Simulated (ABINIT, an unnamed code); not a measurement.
# SnSe2 (P-3m1): one start, several treatments of the self-energy

Wanted: the gap of SnSe2 (P-3m1) under several approximations, with cost.

Main program and level: ABINIT 10.8.3; PBE and many-body steps on it, plane waves.

**The experiments to reproduce.**

- Gap 1.21 ± 0.04 eV: quasiparticle gap from STS band edges on large flat area; scanning tunneling spectroscopy, log dI/dV edge fit; 77.6 K; bulk crystal (n-type SnSe2 region of partially converted crystal) (“Lateral heterostructures formed by thermally converting n-type SnSe2 to p-type SnSe”, 2018, arxiv:1804.01202).

- Gap 1 eV: indirect gap from optical absorption (approximate); optical absorption; bulk crystal (quoted in “Lateral heterostructures formed by thermally converting n-type SnSe2 to p-type SnSe”, 2018, arxiv:1804.01202).

- Gap 1.207 eV: direct band-edge excitonic transition; piezoreflectance; 300 K; bulk crystal (CVT-grown single crystal) (“Temperature Dependent Excitonic Transition Energy and Enhanced Electron-Phonon Coupling in Layered Ternary SnS2-xSex Semiconductors with Fully Tunable Stoichiometry”, 2021, pmc:8069899).

Report form: the programs' logs are mostly left out.

### 1. Set-up

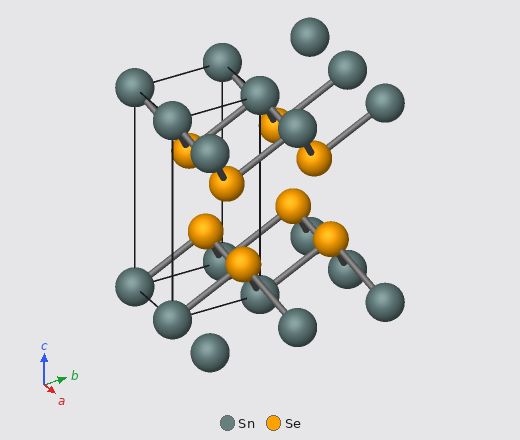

Start, viewed slightly off an axis; tin teal, selenium orange. 2×2×1 cells are drawn. Bonds to atoms that aren't drawn are left out. Some periodic images of atoms are drawn too.

The cell and positions come from the Crystallography Open Database and are kept as given unless a step says otherwise.

### 2. Empty states on the mesh, 3×3×2 mesh, 582 bands

This step: ABINIT 10.8.3; DFT, PBE, plane waves, norm-conserving pseudopotentials.

The sums over transitions need many empty states on a uniform mesh; this step solves for them.

run.abi reads:

```
acell 3*1.0 Angstrom
rprim 
  3.810999999987 0.000000000003 0.000000000000
  -1.905499999996 3.300422813810 0.000000000000
  0.000000000000 0.000000000000 6.136000000000
ntypat 2
znucl 50 34
natom 3
typat 1 2 2
xred 
  0.000000000000 0.000000000000 0.000000000000
  0.333333333333 0.666666666667 0.249000000000
  0.666666666667 0.333333333333 0.751000000000
pp_dirpath "pseudos"
pseudos "Sn.upf, Se.upf"
ecut 48
ngkpt 3 3 2
nshiftk 1
shiftk 0 0 0
kptopt 1
chksymbreak 0
iscf -2
irdden 1
istwfk *1
nband 582
nbdbuf 52
tolwfr 1e-09
nstep 60
prtvol 0
indata_prefix "in"
outdata_prefix "out"
tmpdata_prefix "tmp"
```

Command:

```bash
$ OMP_NUM_THREADS=1 mpirun -n 6 abinit run.abi > log
```

Wall time 7.7 min (6 MPI ranks of Arm Neoverse V1, shared host); peak memory 1.1 GiB; 46 min of CPU time.

Numbers from this step:

| Item | Value |
| --- | --- |
| gap | 1.100 eV |
| k of the valence top | 0, 0, 0 |
| k of the conduction bottom | 0, 0, 0 |
| least direct gap | 1.100 eV |
| k points computed | 6 |
| lowest point of the top converged band, above the valence top | 186.9134 eV |

On this mesh the gap is 1.100 eV.

The density comes from a self-consistent run that is not shown.

### 3. Screening, 3×3×2 mesh, 237 bands, screening to 176.9 eV

The RPA dielectric matrix is built and inverted for each q.

This step: RPA screening on PBE, plane waves, norm-conserving pseudopotentials.

Changes to run.abi since step 2:

```diff
@@ -21,10 +21,11 @@
 chksymbreak 0
-iscf -2
-irdden 1
 istwfk *1
-nband 582
-nbdbuf 52
-tolwfr 1e-09
-nstep 60
-prtvol 0
+occopt 1
+irdwfk 1
+optdriver 3
+nband 237
+ecuteps 6.5
+inclvkb 2
+awtr 1
+symchi 1
 indata_prefix "in"
```

Command:

```bash
$ OMP_NUM_THREADS=1 mpirun -n 8 abinit run.abi > log
```

Run time: 80 s. Hardware: 8 MPI ranks; peak memory 2.8 GiB.

Numbers from this step:

```yaml
eps_infinity_with_local_fields_on_this_mesh_along_the_program_s_q_direction: 19.57
the_same_without_local_fields: 22.29
plasma_frequency: 35.36 eV
plane_waves_in_the_screening_matrix: 391
```

Local fields lower ε∞ by 12 %. On a Γ-centred mesh this coarse the value itself is usually too large, while a short band sum pulls it down.

### 4. G0W0, Godby-Needs plasmon pole

The self-energy is evaluated for the states that the input lists, and the levels follow from it, in one-shot runs by the linearised quasiparticle equation.

This step: G0W0 on PBE, plane waves, norm-conserving pseudopotentials.

Changes to run.abi since step 3:

```diff
@@ -24,8 +24,15 @@
 irdwfk 1
-optdriver 3
+optdriver 4
 nband 237
+gwcalctyp 0
+ecutsigx 48
+symsigma 1
+nkptgw 1
+kptgw 
+  0.0000000000 0.0000000000 0.0000000000
+bdgw 
+  33 37
 ecuteps 6.5
-inclvkb 2
-awtr 1
-symchi 1
+irdscr 1
+ppmodel 1
 indata_prefix "in"
```

Run time: 11 s. Hardware: 8 MPI ranks; peak memory 2 GiB.

Numbers from this step:

```yaml
g0w0_gap_on_the_points_computed: 1.700 eV
starting_gap_on_the_mesh: 1.100 eV
k_of_the_valence_top: 0, 0, 0
k_of_the_conduction_bottom: 0, 0, 0
z_at_the_valence_top: 0.792
z_at_the_conduction_bottom: 0.809
least_direct_g0w0_gap_on_the_computed_points: 1.700 eV
```

The gap on the mesh goes from 1.10 eV to 1.70 eV, a correction of +0.60 eV.

### 5. G0W0, von der Linden-Horsch plasmon pole

Changes to run.abi since step 4:

```diff
@@ -36,3 +36,3 @@
 irdscr 1
-ppmodel 1
+ppmodel 3
 indata_prefix "in"
```

The job ended after 8.3 s (8 MPI ranks; peak memory 1.7 GiB).

This step gave:

* G0W0 gap on the points computed: 1.79 eV
* starting gap on the mesh: 1.100 eV
* k of the valence top: 0, 0, 0
* k of the conduction bottom: 0, 0, 0
* Z at the valence top: 0.868
* Z at the conduction bottom: 0.881
* least direct G0W0 gap on the computed points: 1.79 eV

Against G0W0 in ABINIT (3×3×2 mesh, 237 bands, screening to 176.9 eV, Godby-Needs plasmon pole), the gap moves by +0.090 eV.

### 6. G0W0, Hybertsen-Louie plasmon pole

Changes to run.abi since step 5:

```diff
@@ -36,3 +36,3 @@
 irdscr 1
-ppmodel 3
+ppmodel 2
 indata_prefix "in"
```

Run time: 11 s. Hardware: 8 MPI ranks; peak memory 1.9 GiB; 84 s of CPU time.

Numbers from this step:

```
G0W0 gap on the points computed              : 1.797 eV
starting gap on the mesh                     : 1.100 eV
k of the valence top                         : 0, 0, 0
k of the conduction bottom                   : 0, 0, 0
least direct G0W0 gap on the computed points : 1.797 eV
```

Against G0W0 in ABINIT (3×3×2 mesh, 237 bands, screening to 176.9 eV, Godby-Needs plasmon pole), the gap moves by +0.097 eV.

### 7. One-shot Hartree-Fock

This step: one-shot Hartree-Fock on PBE, plane waves, norm-conserving pseudopotentials.

Changes to run.abi since step 6:

```diff
@@ -25,4 +25,4 @@
 optdriver 4
-nband 237
-gwcalctyp 0
+nband 39
+gwcalctyp 5
 ecutsigx 48
@@ -34,5 +34,4 @@
   33 37
-ecuteps 6.5
-irdscr 1
-ppmodel 2
+ixc_sigma 40
+fftgw 31
 indata_prefix "in"
```

Elapsed: 3.9 s, on 8 MPI ranks; peak memory 0.74 GiB.

Numbers from this step:

| Quantity | Value |
| --- | --- |
| quasiparticle gap on the points computed | 6.977 eV |
| starting gap on the mesh | 1.100 eV |
| k of the valence top | 0, 0, 0 |
| k of the conduction bottom | 0, 0, 0 |
| least direct quasiparticle gap on the computed points | 6.977 eV |

Against G0W0 in ABINIT (3×3×2 mesh, 237 bands, screening to 176.9 eV, Godby-Needs plasmon pole), the gap moves by +5.277 eV.

### 8. The runs together

Times are wall times on 8 MPI ranks of Arm Neoverse V1, shared host, good to a factor of about two. A run's time includes the screening step that it read.

| run | mesh | bands | screening cutoff (eV) | DFT gap (eV) | gap on the mesh (eV) | direct (eV) | ε∞ used | time |
| --- | --- | --- | --- | --- | --- | --- | --- | --- |
| G0W0, Godby-Needs plasmon pole | 3×3×2 | 237 | 176.9 | 1.100 | 1.700 | 1.700 | 19.57 | 90 s |
| G0W0, von der Linden-Horsch plasmon pole | 3×3×2 | 237 | 176.9 | 1.100 | 1.790 | 1.790 | 19.57 | 88 s |
| G0W0, Hybertsen-Louie plasmon pole | 3×3×2 | 237 | 176.9 | 1.100 | 1.797 | 1.797 | 19.57 | 90 s |
| one-shot Hartree-Fock | 3×3×2 | - | - | 1.100 | 6.977 | 6.977 | - | 3.9 s |

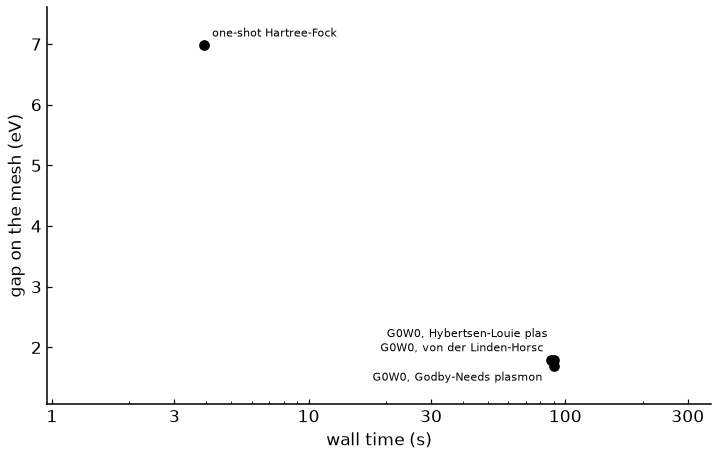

Result against wall time.

### 9. Summary of results

| Item | Value |
| --- | --- |
| G0W0, Godby-Needs plasmon pole | 1.700 eV |
| G0W0, von der Linden-Horsch plasmon pole | 1.790 eV |
| G0W0, Hybertsen-Louie plasmon pole | 1.797 eV |
| one-shot Hartree-Fock | 6.977 eV |
| known limits | not at the basis limit; no spin-orbit coupling; coarse k mesh |

What this shows: G0W0, von der Linden-Horsch plasmon pole: +0.090 eV against G0W0, Godby-Needs plasmon pole. G0W0, Hybertsen-Louie plasmon pole: +0.097 eV against G0W0, Godby-Needs plasmon pole. One-shot Hartree-Fock: +5.277 eV against G0W0, Godby-Needs plasmon pole. Bare exchange alone opens the gap to 6.98 eV; against G0W0, correlation takes back 5.28 eV. Against experiment, by G0W0, Godby-Needs plasmon pole: the gap of 1.70 eV lies +0.49 eV from the measured 1.21 ± 0.04 eV (electronic, 77.6 K, 2018); the gap of 1.70 eV lies +0.70 eV from the measured 1 eV (indirect, quoted 2018); the direct gap of 1.70 eV lies +0.49 eV from the measured 1.207 eV (exciton, 300 K, 2021). An exciton line or allowed optical edge lies below the quasiparticle gap by the binding energy; a forbidden edge can push the onset above it. These are gaps on the mesh, at modest bands and cutoff. The calculation has static nuclei and no excitons; a measured gap holds zero-point and thermal motion, which mostly lowers it. Bands and cutoff are finite, so the gap is not at the basis limit. The miss can reach some tenths of an eV and take either sign; the mesh is an error of its own. In the G0W0 runs levels were corrected at 1 k point alone, so a gap called «on the mesh» is the least over those, and an edge elsewhere would be missed. A denser mesh or path gives a starting gap of 0.75 eV: the GW mesh misses a band edge, so its gaps are not the fundamental one. The 3×3×2 mesh is coarse for this cell, which bears on the long-range parts of exchange and screening. The many-body steps are scalar-relativistic: spin-orbit coupling is not in them.

[Paths, hosts, dates, memory and timing lines, banners, echoed tables and standing remarks are left out of the program output.]

[Logs are printed without paths, hosts, clocks, repeated set-up lines and the standing remarks that a program may print on its own settings, such as how far it seeks lower states.]

[Runs of the session that timed out or met a known fault of the program may be left out.]

[Hosts, paths, dates, database ids (printed as entryN), source tags and the programs' standing remarks are cut or masked in the printed files.]

[G0W0 gaps are taken among the corrected bands and points alone; a level outside them can change the order at an edge.]

[Where the unnamed code stands beside ABINIT at settings called matched, ABINIT's density can come from a denser mesh and the files from another edition; pairs whose starting gaps differed by over 0.03 eV were left out, so agreement reads better than it is.]
